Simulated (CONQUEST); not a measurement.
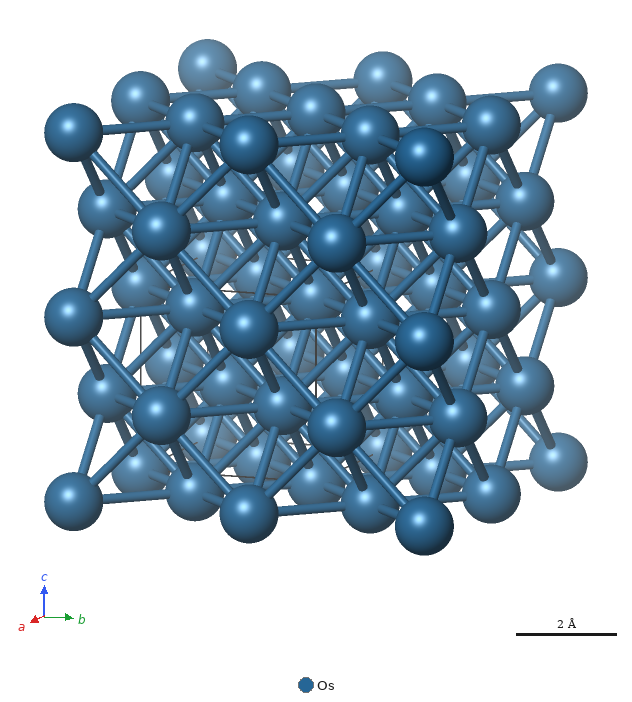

Fig. 1: The structure (ball-and-stick view of the cell 2 times as large as that of the calculation, set on its symmetry axes, repeated 2 × 2 × 2, seen slightly off an axis). Near neighbours in the crystal (not all of them lie inside the picture): Os has 12 Os at 2.68 Å.

**Density-of-states run of Os**

- system: Os (Fm-3m, 2 atoms in the cell)
- method: Kohn-Sham DFT of a periodic cell, LDA-GTH, PseudoDojo NC LDA, no spin polarisation (CONQUEST 1.3)

The structure derives from an entry of the Crystallography Open Database. It belongs to a series of runs on one base structure; here: volume scaled by 0.92.

### Input
```
IO.Title Os
IO.Coordinates coords.dat
IO.FractionalAtomicCoords T
IO.Iprint 2
IO.Iprint_init 1
General.NumberOfSpecies 1
General.PseudopotentialType hamann
General.FunctionalType 2
General.DifferentFunctional T
AtomMove.TypeOfRun static
AtomMove.FullStress T
Grid.GridCutoff 120
DM.SolutionMethod diagon
Diag.MPMesh T
Diag.GammaCentred T
Diag.MPMeshX 8
Diag.MPMeshY 8
Diag.MPMeshZ 6
Diag.kT 0.00183747
minE.SCTolerance 1e-6
SC.MaxIters 100
IO.AtomChargeOutput T
IO.writeDOS T
IO.write_proj_DOS T
IO.DumpChargeDensity T
IO.DumpTotPot T
%block ChemicalSpeciesLabel
1 190.200 Os
%endblock
```

Machine: 1 thread of Intel Xeon @ 2.90GHz (Ice Lake), 16 GiB of memory available, shared host.

Run as:
```bash
Conquest, then PostProcessCQ with the Process lines added to Conquest_input
```

### What the program printed
```
Simulation cell dimensions:     5.0555 a0 x     5.0555 a0 x     7.1495 a0

      Atomic coordinates (a0)
         Atom         X         Y         Z  Species
            1    0.0000    0.0000    0.0000        1
            2    2.5277    2.5277    3.5748        1

         Monkhorst-Pack mesh:   8 x   8 x   6 gamma-centred
        This calculation includes non-local pseudopotentials,
         with a maximum core radius of      7.30826866

    Job title: Os
    Job to be run: static calculation

    Ground state search:
      Support functions represented with PAO basis
      1:1 PAO to SF mapping
      Non-spin-polarised electrons
      Solving for the K matrix using diagonalisation
      Using Fermi-Dirac smearing

    Integration grid size:     32 x   32 x   36

    Integration grid spacing:  0.158 a0 x 0.158 a0 x 0.199 a0

    Number of species:  1
    --------------------------------------------------------
    |   #  mass (au)  Charge (e)  SF Rad (a0)  NSF  Label  |
    --------------------------------------------------------
    |   1    190.200      16.000        7.547   19  Os     |
    --------------------------------------------------------
          SCF tolerance:                 0.00000100
          SCF iterations:               100

    The functional used will be LDA GTH96

           radial cut-off to be used is taken to be max PAO cut-off radius for this species:    7.308269

           greatest ang. mom. for making density from PAOs:  2
    Minimum blocs/proc is      576. Maximum blocs/proc is      576
    set_atom_dens: In set_atomic_density, electrons :      32.000000000000
 matrix_size & matrix_size_padH =           38          38

    Screened ion int: energy:    -147.405897179347 Ha

    new_SC_potl: Starting.  Tolerance:  0.10000E-05

    PulayMixSC: Starting Pulay mixing, A_up =  0.500 A_dn =  0.500
    PulayMixSC: Spin non-polarised calculation.
          Harris-Foulkes Energy            :      -202.528309640285585 Ha
          GroundState Energy (E-(1/2)TS)   :      -202.528533672216781 Ha
          Free Energy (E-TS)               :      -202.528757704147978 Ha
          DFT Total Energy                 :      -202.511421773758457 Ha
          Total number of electrons        :        32.000000000001400
    PulayMixSC: Pulay iteration     1 residual:              0.22461E-02
          Harris-Foulkes Energy            :      -202.518791919899229 Ha
          GroundState Energy (E-(1/2)TS)   :      -202.518984216605560 Ha
          Free Energy (E-TS)               :      -202.519176513311862 Ha
          DFT Total Energy                 :      -202.518431351227804 Ha
          Total number of electrons        :        32.000017122269185
    PulayMixSC: Pulay iteration     2 residual:              0.55545E-03
          Harris-Foulkes Energy            :      -202.518563994250201 Ha
          GroundState Energy (E-(1/2)TS)   :      -202.518758907291783 Ha
          Free Energy (E-TS)               :      -202.518953820333365 Ha
          DFT Total Energy                 :      -202.518556263433737 Ha
          Total number of electrons        :        32.000027388613773
    PulayMixSC: Pulay iteration     3 residual:              0.18148E-03
          Harris-Foulkes Energy            :      -202.518557168372581 Ha
          GroundState Energy (E-(1/2)TS)   :      -202.518752520696523 Ha
          Free Energy (E-TS)               :      -202.518947873020466 Ha
          DFT Total Energy                 :      -202.518557137069536 Ha
          Total number of electrons        :        32.000030739613280
    PulayMixSC: Pulay iteration     4 residual:              0.69063E-05
          Harris-Foulkes Energy            :      -202.518557272166561 Ha
          GroundState Energy (E-(1/2)TS)   :      -202.518752454368069 Ha
          Free Energy (E-TS)               :      -202.518947636569550 Ha
          DFT Total Energy                 :      -202.518557270331030 Ha
          Total number of electrons        :        32.000032853631950
    PulayMixSC: Pulay iteration     5 residual:              0.15991E-05
          Harris-Foulkes Energy            :      -202.518557380225644 Ha
          GroundState Energy (E-(1/2)TS)   :      -202.518752555990687 Ha
          Free Energy (E-TS)               :      -202.518947731755731 Ha
          DFT Total Energy                 :      -202.518557380145864 Ha
          Total number of electrons        :        32.000032958474222
    PulayMixSC: Pulay iteration     6 residual:              0.29126E-06
    PulayMixSC: Reached SCF tolerance of  0.29126E-06 after      6 iterations
      | Number of electrons      =        32.000033
      |* band energy as 2Tr[K.H] =       -43.316161376134389 Ha
      |  screened ion-ion energy =      -147.405897179346823 Ha
      |  Ha correction           =         0.778920095180847 Ha
      |  XC correction           =       -12.575419255684265 Ha
      | GS Energy as E-(1/2)TS   =      -202.518752555990687 Ha
      | Free Energy as E-TS      =      -202.518947731755731 Ha
      |* Harris-Foulkes energy   =      -202.518557380225644 Ha
      |* DFT total energy        =      -202.518557380145864 Ha
      |  estimated accuracy      =        -0.000000000079780 Ha
    get_E_and_F: Change in energy during last step of electronic optimisation: -0.10806E-06

    BIBLIOGRAPHY: Please consider citing the following references in the conquest.bib file

    CONQUEST:         Bowler2002pt, Miyazaki2004, Nakata2020
    Basis:            Bowler2019
    DM:               Bowler:2006xr
    Pseudopotentials: Hamann2013, Bowler2019

    Warnings written to file Conquest_warnings; please check
```

### File coords.dat
```
    5.0554840701     0.0000000000     0.0000000000
    0.0000000000     5.0554840701     0.0000000000
    0.0000000000     0.0000000000     7.1495341372
2
  0.0000000000   0.0000000000   0.0000000000 1 T T T
  0.5000000000   0.5000000000   0.5000000000 1 T T T
```

### File PostProcessCQ.log
```
CONQUEST charge density conversion and STM image simulation

D. R. Bowler (UCL) and A. Nakata (NIMS)

  Creating projected density of states (pDOS); also generating DOS

  Calculating density of states (DOS)
    Reading k-points from eigenvalues file, not setting from input file
    Fermi level:     -0.24919 Ha   (=    -6.781 eV)
  Reading bands between   -0.100E+13Ha and    0.100E+13Ha
  Bands     1 to    38 were written out by CONQUEST
  DOS lower limit set by user:     -1.04920 Ha
  DOS upper limit set by user:      0.25080 Ha
  Sigma set by user:     0.003000 Ha
  Dividing DOS into   301 bins of width     0.004413 Ha
 iDOS_low is    8.0000000048000484
  DOS between      -1.061 Ha and Ef integrates to       16.000 electrons
  DOS between      -1.061 Ha and       0.263 Ha integrates to       26.848 electrons

  Calculating projected density of states (DOS)
    Resolving in l
    Producing pDOS for all atoms in cell
  Opening block file: hilbert_make_blk.dat
  Original run on        1 processors
  Results of integrating pDOS between      -1.061 and       0.263 Ha (electrons per atom).
       Atom       Total        l=0        l=1        l=2
          1       8.000      0.578      0.623      6.800
          2       8.000      0.578      0.623      6.800
  Integrated pDOS:      16.000 electrons
```

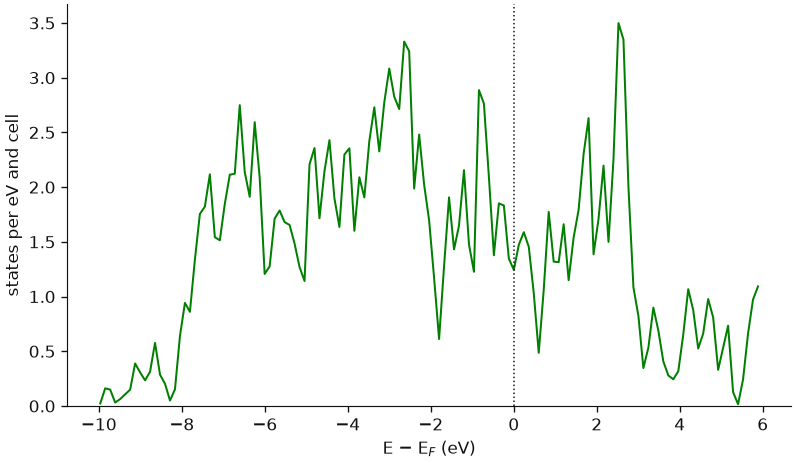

Fig. 2: Density of states from the levels on the mesh of the run, whose fine structure reflects that mesh, with energies from the Fermi level of the run. At the top of the window the curve may fall because the computed bands end.

### Summary

- outcome: converged
- space group (tolerance 0.01 Å): Fm-3m (225)
- electrons treated: 32
- free energy: −5510.8213 eV
- Fermi energy of the self-consistent step: −6.781 eV
- gap on the k-point mesh: none (metallic)
- wall time: 58 s
- peak memory: 0.45 GiB

### Remarks

Further notes kept with the run: read_and_write: Functional in input file differs to pseudopotential but proceeding: 2 -1012. Spin–orbit coupling is left out, which matters for Os.
